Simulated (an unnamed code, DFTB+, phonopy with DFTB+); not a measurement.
**KCdF3 (Pm-3m): cheap methods against DFT phonons**

Aim: how near do cheap force models come to DFT for the phonons of KCdF3 (Pm-3m)?

Method: DFT LDA, scalar-relativistic, plane waves, PAW (first level), in the unnamed code.

**1. The starting structure**

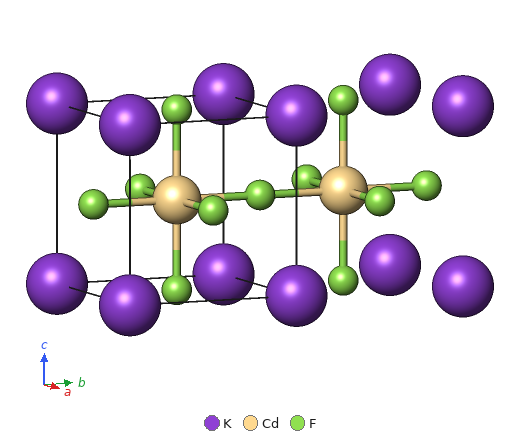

The cell as given, slightly off an axis (potassium purple, cadmium orange, fluorine green). 1×2×1 cells are drawn. Some periodic images of atoms are drawn too.

**2. A probe with smearing**

A cheap run with smearing and empty bands tells whether the crystal has a gap, which sets the smearing width and the k meshes later on.

File input.yaml:

```yaml
crystal:
  lattice:
    - [4.38208902, 0.0, 0.0]
    - [0.0, 4.38208902, 0.0]
    - [0.0, 0.0, 4.38208902]
  atoms:
    - { symbol: K, position: [0.0, 0.0, 0.0] }
    - { symbol: Cd, position: [0.5, 0.5, 0.5] }
    - { symbol: F, position: [0.0, 0.5, 0.5] }
    - { symbol: F, position: [0.5, 0.0, 0.5] }
    - { symbol: F, position: [0.5, 0.5, 0.0] }
kpoints:
  mp_grid: { grid: [4, 4, 4] }
hamiltonian:
  xc: lda
scf:
  occupations: { method: gaussian, width: 0.1 }
output:
  forces: true
  stress: true
  eigenvalues: true
```

Run with:

```bash
$ dft run input.yaml --threads 2 --pin off --max-ram 5120MiB --backend cpu --events-out ev --progress --plain --runs-dir out
```

Numbers of over 12 decimals in the logs are rounded to 6 here.

Log:

```text
Engine: dft, x86_64-unknown-linux-gnu
Pseudopotentials: kind: paw
Pseudopotential: K, paw, valence charge 9, recommended cutoff 420 eV (normal), K.paw
Pseudopotential: Cd, paw, valence charge 20, recommended cutoff 420 eV (normal), Cd.paw
Pseudopotential: F, paw, valence charge 7, recommended cutoff 420 eV (normal), F.paw
Functional definition: SPW92
  exchange = slater_x
  correlation = pw_c
Crystal: 5 atoms, lattice volume = 84.148 Å³
Basis set: ecut = 420 eV, 1647 PW (Γ)
Bands: 30, of which v1, the nominal top of the filled ones, is band 25 counted from 1 (24 counted from 0)
Symmetry: 48 space group operations
Space group: Pm-3m (ITA 221), of the structure as read, at distance tolerance 4.4e-5 Å
k-points: 10 of 64
Non-local potential: K, projectors of the file, l = 0: 3, l = 1: 2, l = 2: 2
Non-local potential: Cd, projectors of the file, l = 0: 3, l = 1: 2, l = 2: 2, l = 3: 1
[...]
Σ components = -11998.983350   (vs F -11998.983350, Δ=0.00e0)
--- Forces (eV/Å), atoms counted from 1 ---
  atom   1  K     -0.00000000     0.00000000    -0.00000000
  atom   2  Cd     0.00000000     0.00000000     0.00000000
  atom   3  F      0.00000000     0.00000000     0.00000000
  atom   4  F      0.00000000    -0.00000000     0.00000000
  atom   5  F      0.00000000    -0.00000000     0.00000000
  max |Σ_I F_I| component: 8.38e-29 eV/Å
--- Stress (GPa, compression-positive) ---
       -3.529055       0.000000       0.000000
        0.000000      -3.529055       0.000000
        0.000000       0.000000      -3.529055
  P = ⅓ Tr σ = -3.5291 GPa (-35.291 kbar)
--- Band table (eV; the first three rows and the last of 10) ---
  k-point 0: bands = [... 21 lower, 1.7979, 1.8552, 1.8552, 1.8552, 6.4678, 11.6700, 11.6700, 11.9774]
  k-point 1: bands = [... 21 lower, 1.8016, 1.8016, 1.9221, 1.9221, 7.4612, 11.4133, 12.0218, 12.6270]
  k-point 2: bands = [... 21 lower, 1.7840, 1.8945, 2.0166, 2.0166, 9.0463, 10.3171, 12.4053, 13.4487]
  k-point 9: bands = [... 21 lower, 2.2262, 2.2262, 3.6580, 3.6580, 11.1459, 11.1459, 11.1459, 12.2982]
[key lines of the parts left out:]
SCF converged after 7 iterations
Free energy (F): -11998.983350 eV
Fermi energy:    5.066814 eV
```

It took 0.69 s on 2 threads of Intel Xeon Platinum 8375C at 2.90GHz (Ice Lake), shared host; peak memory 0.38 GiB; 1.2 s of CPU time.

Numbers from this step:

* pressure: -3.529 GPa
* gap on the k-mesh: 2.810 eV
* volume per atom: 16.83 Å³

A gap of 2.8 eV opens on this mesh, so the crystal is taken as an insulator; the start stands at -3.5 GPa.

**3. Relaxation**

Harmonic phonons need atoms free of forces, and the cell at zero pressure is wanted, so the reference level first brings cell and atoms to rest.

input.yaml, the sections that differ from step 2:

```yaml
kpoints:
  mp_grid: { grid: [6, 6, 6] }
scf:
  occupations: { method: gaussian, width: 0.02 }
output:
  forces: true
  stress: true
  eigenvalues: true
  write_density: true
  write_potential: true
  elf: true
  volumetric_format: npy
relax:
  adjacent_minimum: "off"
  f_tol: 0.005
  max_steps: 80
  cell: { stress_tol: 0.05 }
# crystal, hamiltonian: as in step 2
```

Log:

```text
[...]
Crystal: 5 atoms, lattice volume = 84.148 Å³
Basis set: ecut = 420 eV, 1647 PW (Γ)
Bands: 30, of which v1, the nominal top of the filled ones, is band 25 counted from 1 (24 counted from 0)
Symmetry: 48 space group operations
[...]
k-points: 20 of 216
[...]
SCF iter   1: F=—  HF=-11999.046282 eV  |F-HF|=—  |Δ(HF+E_count)|=         —  Δρ=1.88e-2  dr2=2.17e-1  ethr=1.77e-3  ⟨swp⟩=6.1  Hψ=2498  notcnv=0
[...]
SCF iter   7: F=-11998.982832 eV  HF=-11998.982832 eV  |F-HF|=7.61e-9  |Δ(HF+E_count)|=   6.90e-8  Δρ=5.42e-6  dr2=3.85e-8  ethr=2.00e-10  ⟨swp⟩=11.2  Hψ=3930  notcnv=0
SCF 1 converged in 7 iterations: F = -11998.982832 eV  dr2 = 3.85e-8
[...]
relax step   1: F+E_penalty+E_count = -11998.98283194 eV  Δ(F+E_penalty+E_count) = +0.000e0 eV  max|allowed force component| = 2.422e-29 eV/Å  Δτ_max = 0.0000 Å  P = -3.530 GPa  Ω = 84.148 Å³  (7 SCF iters, dr2 threshold 1.00e-7 eV, accepted)
[...]
relax step   2: F+E_penalty+E_count = -11999.04545108 eV  Δ(F+E_penalty+E_count) = -6.262e-2 eV  max|allowed force component| = 1.747e-29 eV/Å  Δτ_max = 0.0000 Å  P = -0.210 GPa  Ω = 80.262 Å³  energy of the carried Pulay correction = +1.565e-2 eV  (6 SCF iters, dr2 threshold 5.00e-7 eV, accepted)
[...]
relax step   4: F+E_penalty+E_count = -11999.03429710 eV  Δ(F+E_penalty+E_count) = +1.226e-2 eV  max|allowed force component| = 1.161e-29 eV/Å  Δτ_max = 0.0000 Å  P = -0.293 GPa  Ω = 80.028 Å³  stress off target by 2.93e-1 GPa  SCF on the basis re-selected at this cell (its energy is not comparable with the rows above)  (6 SCF iters)
[...]
relax step   6: F+E_penalty+E_count = -11999.03476509 eV  Δ(F+E_penalty+E_count) = +9.981e-4 eV  max|allowed force component| = 1.400e-28 eV/Å  Δτ_max = 0.0000 Å  P = -0.019 GPa  Ω = 79.732 Å³  stress off target by 1.94e-2 GPa  SCF on the basis re-selected at this cell (its energy is not comparable with the rows above)  (6 SCF iters)
[...]
SCF converged after 6 iterations
Free energy (F): -11999.034765 eV
[...]
Internal energy: -11999.034765 eV  (E = F + TS)
E sigma→0 (E₀):  -11999.034765 eV
Fermi energy:    5.907294 eV
[...]
--- Stress (GPa, compression-positive) ---
       -0.019439       0.000000      -0.000000
        0.000000      -0.019439       0.000000
       -0.000000       0.000000      -0.019439
  P = ⅓ Tr σ = -0.0194 GPa (-0.194 kbar)
--- Band table (eV; the first three rows and the last of 20) ---
  k-point 0: bands = [... 21 lower, 2.2624, 2.3421, 2.3421, 2.3421, 7.3186, 12.2567, 12.2567, 12.9425, ... 1 higher]
  k-point 1: bands = [... 21 lower, 2.2780, 2.3257, 2.3781, 2.3781, 7.8043, 12.3281, 12.4416, 13.1101, ... 1 higher]
  k-point 2: bands = [... 21 lower, 2.2647, 2.4995, 2.4995, 2.5065, 9.0043, 11.8723, 12.8338, 14.0267, ... 1 higher]
  k-point 19: bands = [... 21 lower, 2.7316, 2.7316, 4.4959, 4.4959, 11.8623, 11.8623, 11.8623, 13.4672, ... 1 higher]
--- Relaxed structure (4 steps of the walk, 4 accepted, 2 SCFs on fresh bases) ---
  F+E_penalty+E_count = -11999.03476509 eV   max|allowed force component| = 1.400e-28 eV/Å   (the final SCF, on the basis selected at the relaxed cell)
  cell:  # Å, volume = 79.7320 Å³
    - [4.304052, 0, 0]
    - [0, 4.304052, 0.0]
    - [0, 0, 4.304052]
  atoms:
    - { symbol: K, position: [0, 0, 0] }
    - { symbol: Cd, position: [0.500000, 0.500000, 0.500000] }
    - { symbol: F, position: [0, 0.500000, 0.500000] }
    - { symbol: F, position: [0.500000, 0, 0.500000] }
    - { symbol: F, position: [0.500000, 0.500000, 0] }
```

The job ended after 8.1 s (2 threads; peak memory 0.45 GiB).

Relaxation path:

```csv
step,energy less that of the first step (eV),largest force component (eV/Å),pressure (GPa),volume (Å³)
1,0.0000,0.0000,-3.53,84.15
2,-0.0626,0.0000,-0.21,80.26
3,-0.0637,0.0000,0.02,80.03
4*,-0.0515,0.0000,-0.29,80.03
5,-0.0529,0.0000,0.00,79.73
6*,-0.0519,0.0000,-0.02,79.73
```

Relaxation steps marked * repeat the geometry before them on a plane-wave basis chosen anew for their cell, so energy and pressure can jump there.

The run keeps the 48 symmetry operations that it works with, so distortions that break them were not tested.

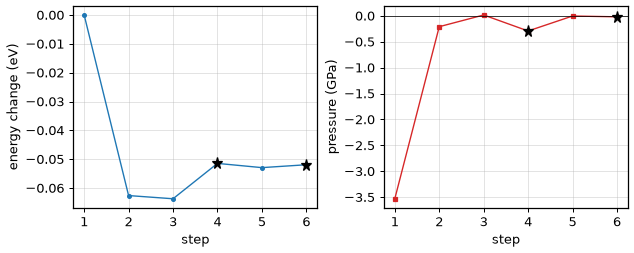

Energy and pressure along the relaxation. Stars mark steps on a basis chosen anew.

```csv
"conventional cell, symmetrised",before,after,change
a (Å),4.382,4.304,-1.8 %
b (Å),4.382,4.304,-1.8 %
c (Å),4.382,4.304,-1.8 %
volume (Å³/atom),16.83,15.95,-5.2 %
```

Worked out from the results:

```
pressure          : -0.01944 GPa
gap on the k-mesh : 2.823 eV
volume per atom   : 15.95 Å³
```

**4. Tight relaxation**

Linear response wants forces and stress near zero, so the relaxation is tightened. Mesh or smearing change with it, which can move the cell a little.

File input.yaml:

```yaml
crystal:
  lattice:
    - [4.3040520586, 0.0, 0.0]
    - [0.0, 4.3040520586, 0.0]
    - [0.0, 0.0, 4.3040520586]
  atoms:
    - { symbol: K, position: [0.0, 0.0, 0.0] }
    - { symbol: Cd, position: [0.5, 0.5, 0.5] }
    - { symbol: F, position: [0.0, 0.5, 0.5] }
    - { symbol: F, position: [0.5, 0.0, 0.5] }
    - { symbol: F, position: [0.5, 0.5, 0.0] }
kpoints:
  mp_grid: { grid: [8, 8, 8] }
hamiltonian:
  xc: lda
scf:
  occupations: { method: fixed }
output:
  forces: true
  stress: true
  eigenvalues: true
relax:
  adjacent_minimum: "off"
  f_tol: 0.001
  max_steps: 60
  cell: { stress_tol: 0.01 }
```

Log:

```text
[...]
Crystal: 5 atoms, lattice volume = 79.732 Å³
Basis set: ecut = 420 eV, 1551 PW (Γ)
Bands: 30, of which v1, the nominal top of the filled ones, is band 25 counted from 1 (24 counted from 0)
Symmetry: 48 space group operations
[...]
k-points: 35 of 512
[...]
SCF iter   1: F=—  HF=-11999.097505 eV  |F-HF|=—  |Δ(HF+E_count)|=         —  Δρ=1.92e-2  dr2=2.12e-1  ethr=1.77e-3  ⟨swp⟩=4.5  Hψ=3669  notcnv=0  defer=82
[...]
SCF iter   7: F=-11999.034654 eV  HF=-11999.034654 eV  |F-HF|=4.42e-9  |Δ(HF+E_count)|=   2.87e-8  Δρ=5.15e-6  dr2=3.22e-8  ethr=2.00e-10  ⟨swp⟩=9.1  Hψ=4822  notcnv=0
SCF 1 converged in 7 iterations: F = -11999.034654 eV  dr2 = 3.22e-8
[...]
relax step   1: F+E_penalty+E_count = -11999.03465359 eV  Δ(F+E_penalty+E_count) = +0.000e0 eV  max|allowed force component| = 1.281e-28 eV/Å  Δτ_max = 0.0000 Å  P = -0.019 GPa  Ω = 79.732 Å³  (7 SCF iters, dr2 threshold 1.00e-7 eV, accepted)
[...]
relax step   2: F+E_penalty+E_count = -11999.03472496 eV  Δ(F+E_penalty+E_count) = -7.137e-5 eV  max|allowed force component| = 1.031e-28 eV/Å  Δτ_max = 0.0000 Å  P = -0.001 GPa  Ω = 79.715 Å³  energy of the carried Pulay correction = +7.026e-5 eV  (5 SCF iters, dr2 threshold 8.91e-10 eV, accepted)
[...]
relax step   3: F+E_penalty+E_count = -11999.03472496 eV  Δ(F+E_penalty+E_count) = -5.093e-11 eV  max|allowed force component| = 9.750e-29 eV/Å  Δτ_max = 0.0000 Å  P = -0.003 GPa  Ω = 79.715 Å³  stress off target by 2.85e-3 GPa  SCF on the basis re-selected at this cell (its energy is not comparable with the rows above)  (8 SCF iters)
basis re-selected at this cell: Δ(F+E_penalty+E_count) = -5.093e-11 eV, ΔP = -0.002 GPa vs the last step (what re-selecting the basis moved, of the pressure what is left beyond the Pulay correction that the steps carried, after the strain that the cell walked since its last selection, with what the two solves' SCF thresholds leave and, on support functions, any second-order correction that the steps lacked; it is no  [...]
SCF converged after 8 iterations
Free energy (F): -11999.034725 eV
[...]
Internal energy: -11999.034725 eV  (E = F + TS)
E sigma→0 (E₀):  -11999.034725 eV
Fermi energy:    4.499359 eV
[...]
--- Stress (GPa, compression-positive) ---
       -0.002846      -0.000000       0.000000
       -0.000000      -0.002846       0.000000
        0.000000       0.000000      -0.002846
  P = ⅓ Tr σ = -0.0028 GPa (-0.028 kbar)
--- Band table (eV; the first three rows and the last of 35) ---
  k-point 0: bands = [... 21 lower, 2.2644, 2.3441, 2.3441, 2.3441, 7.3221, 12.2592, 12.2592, 12.9465, ... 1 higher]
  k-point 1: bands = [... 21 lower, 2.2775, 2.3270, 2.3612, 2.3612, 7.6013, 12.3259, 12.3667, 13.0215, ... 1 higher]
  k-point 2: bands = [... 21 lower, 2.2757, 2.3851, 2.4377, 2.4377, 8.3520, 12.2007, 12.6361, 13.4731, ... 1 higher]
  k-point 34: bands = [... 21 lower, 2.7337, 2.7337, 4.4994, 4.4994, 11.8653, 11.8653, 11.8653, 13.4720, ... 1 higher]
--- Relaxed structure (2 steps of the walk, 2 accepted, 1 SCFs on fresh bases) ---
[...]
cell:  # Å, volume = 79.7147 Å³
    - [4.303741, 0, 0]
    - [0, 4.303741, 0]
    - [0, 0, 4.303741]
  atoms:
    - { symbol: K, position: [0, 0, 0] }
    - { symbol: Cd, position: [0.500000, 0.500000, 0.500000] }
    - { symbol: F, position: [0, 0.500000, 0.500000] }
    - { symbol: F, position: [0.500000, 0, 0.500000] }
    - { symbol: F, position: [0.500000, 0.500000, 0] }
```

The job ended after 5.9 s (2 threads; peak memory 0.46 GiB; 11 s of CPU time).

Little changed from the start: no atom moved by 0.005 Å and no cell edge by 0.1 %.

Numbers from this step:

```yaml
pressure: -0.002846 GPa
volume_per_atom: 15.94 Å³
```

The pressure is down to 0.003 GPa, small enough for phonons.

(Continued in part 2 of 4.)

[Host names and launcher messages were left out of these logs when they were recorded.]

[Logs are printed without paths, hosts, clocks, repeated set-up lines and the standing remarks that a program may print on its own settings, such as how far it seeks lower states.]

[Hosts, paths, dates, database ids (printed as entryN), source tags and the programs' standing remarks are cut or masked in the printed files.]
